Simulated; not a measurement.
**The substitutional impurity Sn_Zn in ZnS (F-43m) at charge +1**

How does the lattice of ZnS (F-43m) respond to Sn_Zn at charge +1, and which states lie at the filling edge? The model is a cell of 54 host atoms with 1 Zn taken out and 1 Sn put in.

Program: an electronic-structure code. Level of theory: plane-wave PAW DFT, r2SCAN; relaxation and single points of a defect supercell at fixed charge in a uniform background. Results are calculated unless marked as measured.

## Step 1: Starting point

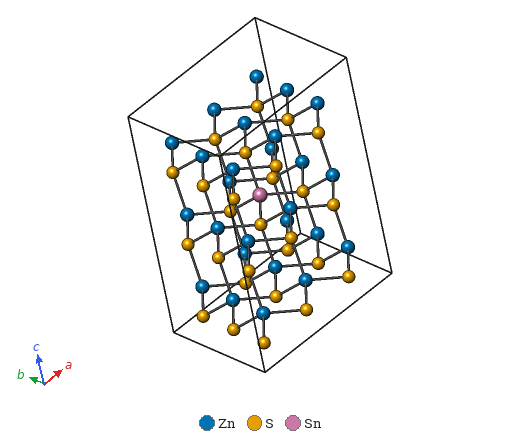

The starting structure, seen slightly off an axis (zinc blue, sulfur orange, tin pink).

The cell holds 54 atoms: 26 Zn, 27 S and 1 Sn. Cell: a = 11.435 Å, b = 11.435 Å, c = 11.435 Å, α = 60.0°, β = 60.0°, γ = 60.0°. It derives from ZnS (space group F-43m). Nearest the centre at fractional (0.667, 0.333, 0.667): Sn47 at 0.00 Å, S22 at 2.33 Å, S40 at 2.33 Å, S24 at 2.33 Å, S28 at 2.33 Å, Zn43 at 3.81 Å, Zn35 at 3.81 Å, Zn11 at 3.81 Å. The cell carries charge +1.

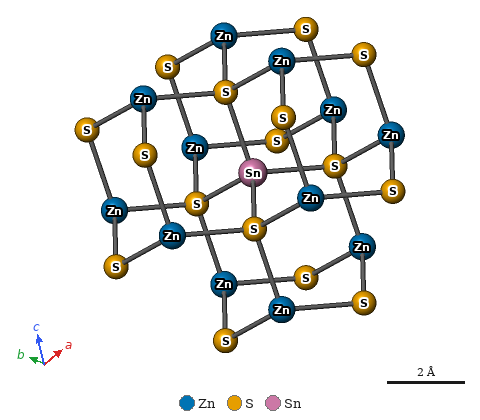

The atoms within 5 Å of the centre.

Screening for the image-charge correction: ε∞ = 6.09, ε0 = 9.21, computed on the host (DFPT, PBEsol, on the r2SCAN cell), and a cell off the functional's own equilibrium shifts the ionic part.

The cell's shortest repeat is 11.4 Å.

The total moment is held at 1 μB.

## Step 2: Geometry, r2SCAN

Each atom starts 0.05 Å or so off its site in a random direction: a symmetric start keeps its symmetry, and would miss off-centre moves and Jahn–Teller distortions. Forces are taken at one point at (¼, ¼, ¼). The cell holds 1 electron fewer than the neutral one, with a uniform background that keeps it neutral on the whole. The electron count is odd, so at least one spin is unpaired; this run locks the moment at 1 μB.

qp1_M1.relax/input.yaml reads:

```yaml
crystal:
  lattice:
    - [0.0, 8.08548368, 8.08548368]
    - [8.08548368, 0.0, 8.08548368]
    - [8.08548368, 8.08548368, 0.0]
  atoms:
    - { symbol: Zn, position: [0.0, 0.0, 0.0] }
    - { symbol: S, position: [0.25, 0.25, 0.25] }
    - { symbol: Zn, position: [0.0, 0.0, 0.33333333] }
    - { symbol: S, position: [0.25, 0.25, 0.58333333] }
    - { symbol: Zn, position: [0.0, 0.0, 0.66666667] }
    - { symbol: S, position: [0.25, 0.25, 0.91666667] }
    - { symbol: Zn, position: [0.0, 0.33333333, 0.0] }
    - { symbol: S, position: [0.25, 0.58333333, 0.25] }
    - { symbol: Zn, position: [0.0, 0.33333333, 0.33333333] }
    - { symbol: S, position: [0.25, 0.58333333, 0.58333333] }
    - { symbol: Zn, position: [0.0, 0.33333333, 0.66666667] }
    - { symbol: S, position: [0.25, 0.58333333, 0.91666667] }
    - { symbol: Zn, position: [0.0, 0.66666667, 0.0] }
    - { symbol: S, position: [0.25, 0.91666667, 0.25] }
    - { symbol: Zn, position: [0.0, 0.66666667, 0.33333333] }
    - { symbol: S, position: [0.25, 0.91666667, 0.58333333] }
    - { symbol: Zn, position: [0.0, 0.66666667, 0.66666667] }
    - { symbol: S, position: [0.25, 0.91666667, 0.91666667] }
    - { symbol: Zn, position: [0.33333333, 0.0, 0.0] }
    - { symbol: S, position: [0.58333333, 0.25, 0.25] }
    - { symbol: Zn, position: [0.33333333, 0.0, 0.33333333] }
    - { symbol: S, position: [0.58333333, 0.25, 0.58333333] }
    - { symbol: Zn, position: [0.33333333, 0.0, 0.66666667] }
    - { symbol: S, position: [0.58333333, 0.25, 0.91666667] }
    - { symbol: Zn, position: [0.33333333, 0.33333333, 0.0] }
    - { symbol: S, position: [0.58333333, 0.58333333, 0.25] }
    - { symbol: Zn, position: [0.33333333, 0.33333333, 0.33333333] }
    - { symbol: S, position: [0.58333333, 0.58333333, 0.58333333] }
    - { symbol: Zn, position: [0.33333333, 0.33333333, 0.66666667] }
    - { symbol: S, position: [0.58333333, 0.58333333, 0.91666667] }
    - { symbol: Zn, position: [0.33333333, 0.66666667, 0.0] }
    - { symbol: S, position: [0.58333333, 0.91666667, 0.25] }
    - { symbol: Zn, position: [0.33333333, 0.66666667, 0.33333333] }
    - { symbol: S, position: [0.58333333, 0.91666667, 0.58333333] }
    - { symbol: Zn, position: [0.33333333, 0.66666667, 0.66666667] }
    - { symbol: S, position: [0.58333333, 0.91666667, 0.91666667] }
    - { symbol: Zn, position: [0.66666667, 0.0, 0.0] }
    - { symbol: S, position: [0.91666667, 0.25, 0.25] }
    - { symbol: Zn, position: [0.66666667, 0.0, 0.33333333] }
    - { symbol: S, position: [0.91666667, 0.25, 0.58333333] }
    - { symbol: Zn, position: [0.66666667, 0.0, 0.66666667] }
    - { symbol: S, position: [0.91666667, 0.25, 0.91666667] }
    - { symbol: Zn, position: [0.66666667, 0.33333333, 0.0] }
    - { symbol: S, position: [0.91666667, 0.58333333, 0.25] }
    - { symbol: Zn, position: [0.66666667, 0.33333333, 0.33333333] }
    - { symbol: S, position: [0.91666667, 0.58333333, 0.58333333] }
    - { symbol: Sn, position: [0.66666667, 0.33333333, 0.66666667] }
    - { symbol: S, position: [0.91666667, 0.58333333, 0.91666667] }
    - { symbol: Zn, position: [0.66666667, 0.66666667, 0.0] }
    - { symbol: S, position: [0.91666667, 0.91666667, 0.25] }
    - { symbol: Zn, position: [0.66666667, 0.66666667, 0.33333333] }
    - { symbol: S, position: [0.91666667, 0.91666667, 0.58333333] }
    - { symbol: Zn, position: [0.66666667, 0.66666667, 0.66666667] }
    - { symbol: S, position: [0.91666667, 0.91666667, 0.91666667] }
  host:
    repeats: [3, 3, 3]
    atoms:
      - { symbol: Zn, position: [0.0, 0.0, 0.0] }
      - { symbol: S, position: [0.75, 0.75, 0.75] }
total_charge: 1
basis:
  ecutwfc: 500
  xc_grid: 2
hamiltonian:
  xc: r2scan
  pseudopotentials: { kind: paw, paw: { folder: soft_1 } }
kpoints:
  mp_grid: { grid: [1, 1, 1], shift: [0.25, 0.25, 0.25] }
magnetization:
  spin_polarized: true
  initial_magnetization: 1
  spin_locking: { lock_magnetization: hard }
scf:
  occupations: { method: fixed }
  max_iter: 100
output:
  forces: true
  charged_corrections:
    epsilon: 6.09
    static_epsilon: 9.21
    defect_position: [0.666667, 0.333333, 0.666667]
relax:
  f_tol: 0.02
  max_steps: 80
  random_displacement: { amplitude: 0.05, seed: 1000 }
checkpoint:
  write: "../qp1_M1.relax.run"
  compress: false
  write_wavefunctions: true
  write_every: 100000
```

Launch:

```console
dft run input.yaml --threads 4 --pin off --max-ram 15073MiB --backend cpu --events-out ev --progress --plain --runs-dir out
```

Numbers of over 12 decimals in the logs are rounded to 6 here.

Output:

```text
[... repeated set-up lines and file paths are left out, and long positions are rounded to six places ...]
Warning: This run holds its total moment fixed (magnetization.spin_locking.lock_magnetization: hard) and mixes its density by anderson or broyden (scf.mixing.algorithm, typed or taken by auto). [...]
Engine: dft, aarch64-unknown-linux-gnu
Pseudopotentials: kind: paw
Pseudopotential: Zn, paw, valence charge 12, recommended cutoff 500 eV (meta_gga), soft_1/Zn.paw
Pseudopotential: S, paw, valence charge 6, recommended cutoff 500 eV (meta_gga), soft_1/S.paw
Pseudopotential: Sn, paw, valence charge 14, recommended cutoff 500 eV (meta_gga), soft_1/Sn.paw
Functional definition: r2SCAN
  parameter k0 = 0.174
  parameter k1 = 0.065
  parameter a1 = 4.9479
  exchange = r2scan_x(k0 = k0, k1 = k1, a1 = a1)
  correlation = r2scan_c
Crystal: 54 atoms, lattice volume = 1057.178 Å³
Basis set: ecut = 500 eV, 26813 PW (Γ), exchange–correlation on 180×180×180 points (8 copies of the dense FFT grid, shifted against one another)
Bands: 298, of which v1, the nominal top of the filled ones, is band 244 counted from 1 (243 counted from 0)
Symmetry: 1 space group operations
k-points: 1
Non-local potential: Zn, projectors of the file, l = 0: 2, l = 1: 2, l = 2: 3, l = 3: 1
Non-local potential: S, projectors of the file, l = 0: 2, l = 1: 2, l = 2: 1
Non-local potential: Sn, projectors of the file, l = 0: 2, l = 1: 2, l = 2: 2, l = 3: 1
PAW form: soft (Blöchl's): semilocal exchange-correlation on the pseudo side does not see the compensation charge
PAW frozen core: Zn, regenerated for the run's functional (the file was generated under x = pbe(κ = 0.804, μ = 0.219515), c = pbe(β = 0.066725))
PAW frozen core: S, regenerated for the run's functional (the file was generated under x = pbe(κ = 0.804, μ = 0.219515), c = pbe(β = 0.066725))
PAW frozen core: Sn, regenerated for the run's functional (the file was generated under x = pbe(κ = 0.804, μ = 0.219515), c = pbe(β = 0.066725))
PAW one-centre angular grid: Zn, 590 points (default); XC on 160 Gauss nodes
PAW one-centre angular grid: S, 302 points (default); XC on 160 Gauss nodes
PAW one-centre angular grid: Sn, 590 points (default); XC on 160 Gauss nodes
Initial density: superposition of atomic densities (chi_scale 0.1, normalization cell, long waves kept (reshape's long-wave potential 0.17 eV rms))
Starting moments: Σ|m| = 1 μB on 54 of 54 sites
Initial wavefunctions: pseudopotential atomic-orbital guess
Functional: x = r2scan, c = r2scan; τ floored in thin density (d = 2e-4 eV/Å³)
SCF iter   1: F=—  HF=-117021.396786 eV  |F-HF|=—  |Δ(HF+E_count)|=         —  Δρ=3.26e-2 (↑3.02e-2 ↓3.26e-2)  dr2=2.89e1  dr2_τ=1.03e-1  dr2_m=1.75e-2  M=1.000 μB ∫|m|=1.001 μB  β_m=1.20  ethr=3.10e-3  ⟨swp⟩=5.0  Hψ=2192  notcnv=0  defer=90
preconditioner: auto → Resta (q_TF=auto, 2.398 Å⁻¹)  ε∞=5.1  [insulator: Δε(μ)=0.626 eV  Ē_g=12.375 eV  n_scr=258 (ndim 8)  ℏωp=25.2 eV  f_vac=0.000  ε∞_Penn≈5.1]
spin=Collinear: Resta preconditioning applied to the charge; magnetization (m = ρ↑ − ρ↓) channel mixes plain (no charge-response kernel on spin).
SCF iter   2: F=—  HF=-117017.287643 eV  |F-HF|=—  |Δ(HF+E_count)|=    4.11e0  Δρ=1.72e-2 (↑1.72e-2 ↓1.71e-2)  dr2=1.02e1  dr2_τ=1.49e-2  dr2_m=4.46e-3  M=1.000 μB ∫|m|=1.054 μB  β_m=1.20  ethr=3.10e-3  ⟨swp⟩=2.0  Hψ=1085  notcnv=0  defer=102  κ⁻¹=1.0e0(r=1)
SCF iter   3: F=—  HF=-117016.443807 eV  |F-HF|=—  |Δ(HF+E_count)|=   8.44e-1  Δρ=5.95e-3 (↑5.94e-3 ↓5.95e-3)  dr2=1.53e0  dr2_τ=3.63e-3  dr2_m=1.10e-3  M=1.000 μB ∫|m|=1.186 μB  β_m=1.20  ethr=2.08e-3  ⟨swp⟩=3.5  Hψ=967  notcnv=0  defer=105  κ⁻¹=2.1e-2(r=2)
SCF iter   4: F=—  HF=-117016.393935 eV  |F-HF|=—  |Δ(HF+E_count)|=   4.99e-2  Δρ=2.37e-3 (↑2.28e-3 ↓2.37e-3)  dr2=2.01e-1  dr2_τ=1.15e-3  dr2_m=1.48e-3  M=1.000 μB ∫|m|=1.141 μB  β_m=1.20  ethr=3.15e-4  ⟨swp⟩=3.0  Hψ=1111  notcnv=0  defer=105  κ⁻¹=5.6e-3(r=3)
SCF iter   5: F=—  HF=-117016.465309 eV  |F-HF|=—  |Δ(HF+E_count)|=   7.14e-2  Δρ=1.63e-3 (↑1.63e-3 ↓1.59e-3)  dr2=7.65e-2  dr2_τ=2.57e-4  dr2_m=3.67e-4  M=1.000 μB ∫|m|=1.127 μB  β_m=1.20  ethr=4.12e-5  ⟨swp⟩=2.5  Hψ=984  notcnv=0  defer=105  κ⁻¹=2.4e-3(r=4)
SCF iter   6: F=—  HF=-117016.472359 eV  |F-HF|=—  |Δ(HF+E_count)|=   7.05e-3  Δρ=7.77e-4 (↑7.11e-4 ↓7.77e-4)  dr2=1.37e-2  dr2_τ=5.15e-5  dr2_m=2.14e-4  M=1.000 μB ∫|m|=1.126 μB  β_m=1.20  ethr=1.57e-5  ⟨swp⟩=3.5  Hψ=990  notcnv=0  defer=105  κ⁻¹=3.9e-4(r=5)
SCF iter   7: F=—  HF=-117016.469551 eV  |F-HF|=—  |Δ(HF+E_count)|=   2.81e-3  Δρ=4.16e-4 (↑4.16e-4 ↓4.13e-4)  dr2=4.60e-3  dr2_τ=1.96e-5  dr2_m=4.13e-5  M=1.000 μB ∫|m|=1.127 μB  β_m=1.20  ethr=2.81e-6  ⟨swp⟩=2.0  Hψ=923  notcnv=0  defer=105  κ⁻¹=1.3e-4(r=6)
SCF iter   8: F=—  HF=-117016.470442 eV  |F-HF|=—  |Δ(HF+E_count)|=   8.90e-4  Δρ=1.67e-4 (↑1.54e-4 ↓1.67e-4)  dr2=5.87e-4  dr2_τ=3.11e-6  dr2_m=7.60e-6  M=1.000 μB ∫|m|=1.129 μB  β_m=1.20  ethr=9.44e-7  ⟨swp⟩=2.0  Hψ=1087  notcnv=0  defer=105  κ⁻¹=1.8e-5(r=7)
SCF iter   9: F=—  HF=-117016.471502 eV  |F-HF|=—  |Δ(HF+E_count)|=   1.06e-3  Δρ=1.53e-4 (↑1.53e-4 ↓1.51e-4)  dr2=4.80e-4  dr2_τ=1.42e-6  dr2_m=3.90e-7  M=1.000 μB ∫|m|=1.129 μB  β_m=1.20  ethr=1.20e-7  ⟨swp⟩=2.0  Hψ=940  notcnv=0  defer=105  κ⁻¹=2.5e-6(r=8)
SCF iter  10: F=—  HF=-117016.471572 eV  |F-HF|=—  |Δ(HF+E_count)|=   7.00e-5  Δρ=6.24e-5 (↑6.17e-5 ↓6.24e-5)  dr2=1.08e-4  dr2_τ=2.53e-7  dr2_m=6.52e-7  M=1.000 μB ∫|m|=1.129 μB  β_m=1.20  ethr=9.85e-8  ⟨swp⟩=2.0  Hψ=773  notcnv=0  defer=105  κ⁻¹=1.8e-6(r=8)
SCF iter  11: F=—  HF=-117016.471495 eV  |F-HF|=—  |Δ(HF+E_count)|=   7.77e-5  Δρ=1.87e-5 (↑1.83e-5 ↓1.87e-5)  dr2=1.09e-5  dr2_τ=3.61e-8  dr2_m=1.23e-7  M=1.000 μB ∫|m|=1.128 μB  β_m=1.20  ethr=2.22e-8  ⟨swp⟩=2.0  Hψ=930  notcnv=0  defer=105  κ⁻¹=2.9e-6(r=8)
SCF iter  12: F=—  HF=-117016.471496 eV  |F-HF|=—  |Δ(HF+E_count)|=   1.38e-6  Δρ=1.27e-5 (↑1.26e-5 ↓1.27e-5)  dr2=2.50e-6  dr2_τ=1.24e-8  dr2_m=5.99e-8  M=1.000 μB ∫|m|=1.128 μB  β_m=1.20  ethr=2.05e-9  ⟨swp⟩=4.0  Hψ=2054  notcnv=0  κ⁻¹=1.2e-5(r=8)
SCF iter  13: F=-117016.471504 eV  HF=-117016.471503 eV  |F-HF|=1.04e-6  |Δ(HF+E_count)|=   6.94e-6  Δρ=7.24e-6 (↑7.24e-6 ↓6.96e-6)  dr2=8.81e-7  dr2_τ=3.89e-9  dr2_m=2.22e-8  M=1.000 μB ∫|m|=1.128 μB  ethr=5.14e-10  ⟨swp⟩=3.0  Hψ=1578  notcnv=0
SCF 1 converged in 13 iterations: F = -117016.471504 eV  dr2 = 8.81e-7
  greatest PAW one-centre occupation: 0.991 electrons in one spin orbital (limit 2), on the Sn atom at site 46 (counted from 0), in its partial waves of l = 2
[...]
SCF iter   5: F=—  HF=-117018.172127 eV  |F-HF|=—  |Δ(HF+E_count)|=   3.48e-5  Δρ=2.96e-5 (↑2.96e-5 ↓2.62e-5)  dr2=3.97e-5  dr2_τ=7.72e-8  dr2_m=3.18e-7  M=1.000 μB ∫|m|=1.177 μB  β_m=1.20  ethr=2.10e-8  ⟨swp⟩=2.0  Hψ=971  notcnv=0  defer=98  κ⁻¹=1.4e-3(r=4)
SCF iter   6: F=—  HF=-117018.172779 eV  |F-HF|=—  |Δ(HF+E_count)|=   6.52e-4  Δρ=1.47e-5 (↑1.32e-5 ↓1.47e-5)  dr2=9.12e-6  dr2_τ=2.81e-8  dr2_m=1.21e-7  M=1.000 μB ∫|m|=1.177 μB  β_m=1.20  ethr=8.14e-9  ⟨swp⟩=2.5  Hψ=1184  notcnv=0  defer=98  κ⁻¹=3.0e-4(r=5)
SCF iter   7: F=—  HF=-117018.172780 eV  |F-HF|=—  |Δ(HF+E_count)|=   1.49e-6  Δρ=6.56e-6 (↑5.83e-6 ↓6.56e-6)  dr2=1.81e-6  dr2_τ=5.02e-9  dr2_m=2.97e-8  M=1.000 μB ∫|m|=1.177 μB  β_m=1.20  ethr=1.87e-9  ⟨swp⟩=2.0  Hψ=985  notcnv=0  defer=98  κ⁻¹=9.2e-5(r=6)
SCF iter   8: F=—  HF=-117018.172781 eV  |F-HF|=—  |Δ(HF+E_count)|=   5.95e-7  Δρ=3.42e-6 (↑3.42e-6 ↓3.16e-6)  dr2=4.75e-7  dr2_τ=1.50e-9  dr2_m=5.56e-9  M=1.000 μB ∫|m|=1.177 μB  β_m=1.20  ethr=3.72e-10  ⟨swp⟩=2.5  Hψ=973  notcnv=0  defer=98  κ⁻¹=1.5e-5(r=7)
SCF iter   9: F=—  HF=-117018.172781 eV  |F-HF|=—  |Δ(HF+E_count)|=   2.21e-7  Δρ=1.59e-6 (↑1.51e-6 ↓1.59e-6)  dr2=1.06e-7  dr2_τ=3.44e-10  dr2_m=1.13e-9  M=1.000 μB ∫|m|=1.177 μB  β_m=1.20  ethr=9.76e-11  ⟨swp⟩=2.5  Hψ=986  notcnv=0  defer=98  κ⁻¹=3.6e-6(r=8)
SCF iter  10: F=-117018.172781 eV  HF=-117018.172781 eV  |F-HF|=1.41e-9  |Δ(HF+E_count)|=   3.88e-8  Δρ=7.87e-7 (↑7.87e-7 ↓7.31e-7)  dr2=2.76e-8  dr2_τ=8.15e-11  dr2_m=4.00e-10  M=1.000 μB ∫|m|=1.177 μB  ethr=2.05e-11  ⟨swp⟩=4.0  Hψ=2001  notcnv=0
SCF 6 converged in 10 iterations: F = -117018.172781 eV  dr2 = 2.76e-8
relax step   6: F+E_penalty+E_count = -117018.17278114 eV  Δ(F+E_penalty+E_count) = -2.505e-3 eV  max|allowed force component| = 1.507e-2 eV/Å  Δτ_max = 0.0379 Å  (10 SCF iters, accepted)
NSCF: frozen V_eff on 1 k-points
the band table was solved once a step of the walk had ended and its energy, with any forces and stress, was formed, with the checks that follow a solve (2649 applications of the Hamiltonian). They found nothing against the state; [...]
iter 1 solved again at ethr=5.68e-12 eV; its pass at ethr=3.10e-3 eV (dr2=2.76e-8 eV) is discarded
SCF iter   1: F=—  HF=-117018.172781 eV  |F-HF|=—  |Δ(HF+E_count)|=         —  Δρ=7.87e-7 (↑7.87e-7 ↓7.31e-7)  dr2=2.76e-8  dr2_τ=8.15e-11  dr2_m=4.00e-10  M=1.000 μB ∫|m|=1.177 μB  β_m=1.20  ethr=5.68e-12  ⟨swp⟩=1.0  Hψ=1656  notcnv=0
SCF iter   2: F=-117018.172781 eV  HF=-117018.172781 eV  |F-HF|=2.21e-9  |Δ(HF+E_count)|=  4.07e-10  Δρ=5.77e-7 (↑5.77e-7 ↓5.71e-7)  dr2=1.78e-8  dr2_τ=3.45e-11  dr2_m=2.05e-11  M=1.000 μB ∫|m|=1.177 μB  ethr=5.68e-12  ⟨swp⟩=3.0  Hψ=1506  notcnv=0
SCF 7 converged in 2 iterations: F = -117018.172781 eV  dr2 = 1.78e-8
NSCF: frozen V_eff on 1 k-points
the band table was solved once a step of the walk had ended and its energy, with any forces and stress, was formed, with the checks that follow a solve (1817 applications of the Hamiltonian). They found nothing against the state; [...]
SCF converged after 2 iterations
Stability not checked: this state was not tested for a lower state beside it, because the mixer in use, unlike msr1, does not test its closes by its own steps (another_mixer; see scf.mixing.algorithm and scf.lower_state_search)
Magnetization: 1.0000 μB (244.0000 up, 243.0000 down)
Absolute magnetization: 1.1695 μB (∫|ρ↑−ρ↓|, with the PAW one-centre terms)
Spin contamination: 0.0038 ħ² per cell (⟨S²⟩ above its minimum at these occupations)
Per-site moments (μB) at R_I (Å): [(1.595499681094326e-5, 0.960617), (0.00401825, 0.949753), (6.568769033212382e-6, 0.956609), [... 51 left out ...]
Free energy (F): -117018.172781 eV
Harris-Foulkes:  -117018.172781 eV  (|F-HF|=2.21e-9)
Internal energy: -117018.172781 eV  (E = F + TS)
E sigma→0 (E₀):  -117018.172781 eV
Fermi energy:    7.032774 (↑ 7.032774, ↓ 5.723919) eV
--- Per-component energies (eV) ---
  E_band       = -106.907390
  E_kinetic    = 6826.066491
  E_local      = -60223.258114  (includes V_loc(G=0)·N_el)
  E_nonlocal   = 22555.958542
  E_hartree    = 23158.402066
  E_xc         = -4197.746064
  E_vxc        = -3820.193948  (∫ρ·V_xc dr)
  E_paw        = -70877.964259  (= ΣΔE_a)
  E_vpaw       = -11948.669116  (= ΣTr[D̂ρ^β])
  E_aug_tail   = 0.001929  (compensation charges beyond the density's cutoff)
  E_vtau       = 186.382621  (kinetic-family band-sum trace: ∫τ·v_τ [+ j·A + Jᵃ·Aᵃ] dr)
  E_ewald      = -34252.656954
  E_core_change = -6.976419  (= ΣΔE_core)
  E_smearing   = -0.000000  (= −TS)
  E_closure    = 0.000000  (closes the sum)
  E_deformation_potential = 12.111671  (in the stress; not in F)
  Σ components = -117018.172781   (vs F -117018.172781, Δ=0.00e0)
--- Forces (eV/Å), atoms counted from 1 ---
  atom   1  Zn    -0.00347158    -0.00183186     0.00510034
  atom   2  S      0.00080395    -0.00257850    -0.00338086
  [... 8 atoms left out ...]
  atom  11  Zn    -0.00037908    -0.00975805    -0.01338462
  [... 10 atoms left out ...]
  atom  22  S      0.00277655    -0.00544320    -0.01505829
  [... 1 atom left out ...]
  atom  24  S      0.00709064     0.01257200    -0.00977014
  atom  25  Zn    -0.00059471     0.00507798     0.00526105
  [... 2 atoms left out ...]
  atom  28  S      0.00091644    -0.00758945     0.00699196
  [... 6 atoms left out ...]
  atom  35  Zn     0.00173066     0.00700041     0.00275639
  [... 4 atoms left out ...]
  atom  40  S      0.00872036     0.00364312     0.00728856
  [... 2 atoms left out ...]
  atom  43  Zn    -0.00885774    -0.00941311     0.00470499
  [... 3 atoms left out ...]
  atom  47  Sn    -0.01168221    -0.00086521     0.00736810
  [... 5 atoms left out ...]
  atom  53  Zn    -0.00141689     0.00417921    -0.00054455
  [... 1 atom left out ...]
  max |Σ_I F_I| component: 5.15e-4 eV/Å
--- Charged-cell corrections in eV (Makov–Payne, q = +1.000 e, ε = 9.210) ---
  F (periodic)     = -117018.172781  (uncorrected; the corrections below are reported, never added to it)
  E_corr1          = +0.221642  (monopole, q²α_M/2εL)
  F Makov-Payne    = -117017.951139  (F + E_corr1; no measured alignment; for a localised charge, not one spread in a band: unchecked)
  no potential alignment in this run, which stands beside a crystal: run the host's input off dft write-host-input, and read the two finished runs by dft place-levels (neither reads a slab, a wire or a sheet, whose cell leaves a vacuum)
--- Band table (eV) ---
  k-point 0 ↑: bands = ["-15.9452", "-15.9326", "-15.9316", "-15.8814", [... 290 left out ...] "12.9796", "12.9845", "12.9850", "13.0874"]
  k-point 0 ↓: bands = ["-15.8341", "-15.8310", "-15.8302", "-15.7690", [... 290 left out ...] "12.9892", "13.0008", "13.0012", "13.0951"]
--- Relaxed structure (6 steps of the walk, 6 accepted, 0 SCFs on fresh bases) ---
  F+E_penalty+E_count = -117018.17278114 eV   max|allowed force component| = 1.507e-2 eV/Å
  atoms:
    - { symbol: Zn, position: [0.000270, -0.001148, 0.000567] }
    - { symbol: S, position: [0.251863, 0.249440, 0.251667] }
    [... 8 atoms left out ...]
    - { symbol: Zn, position: [0.005721, 0.334555, 0.667888] }
    [... 10 atoms left out ...]
    - { symbol: S, position: [0.579977, 0.246538, 0.579933] }
    [... 1 atom left out ...]
    - { symbol: S, position: [0.574145, 0.241038, 0.941956] }
    - { symbol: Zn, position: [0.323224, 0.335345, 0.005329] }
    [... 2 atoms left out ...]
    - { symbol: S, position: [0.574067, 0.608766, 0.574289] }
    [... 6 atoms left out ...]
    - { symbol: Zn, position: [0.323222, 0.671927, 0.668726] }
    [... 4 atoms left out ...]
    - { symbol: S, position: [0.942638, 0.240602, 0.574024] }
    [... 2 atoms left out ...]
    - { symbol: Zn, position: [0.667947, 0.334613, 0.005474] }
    [... 3 atoms left out ...]
    - { symbol: Sn, position: [0.670346, 0.336681, 0.670025] }
    [... 5 atoms left out ...]
    - { symbol: Zn, position: [0.667832, 0.672027, 0.667939] }
    [... 1 atom left out ...]
```

Run time: 8.2 min. Hardware: 4 threads of Arm Neoverse V1, shared host; peak memory 5 GiB.

(Part 1 of 2 ends here.)

[Logs are printed without paths, hosts, clocks, repeated set-up lines and the standing remarks that a program may print on its own settings, such as how far it seeks lower states.]

[Hosts, paths, dates, database ids (printed as entryN), source tags and the programs' standing remarks are cut or masked in the printed files.]

[A defect's name tells the site on which it was built; relaxed atoms can leave that site.]

[For some hosts the program warned that the k-mesh of the response run may be too coarse for force constants and the static dielectric constant; such warnings are not shown here.]
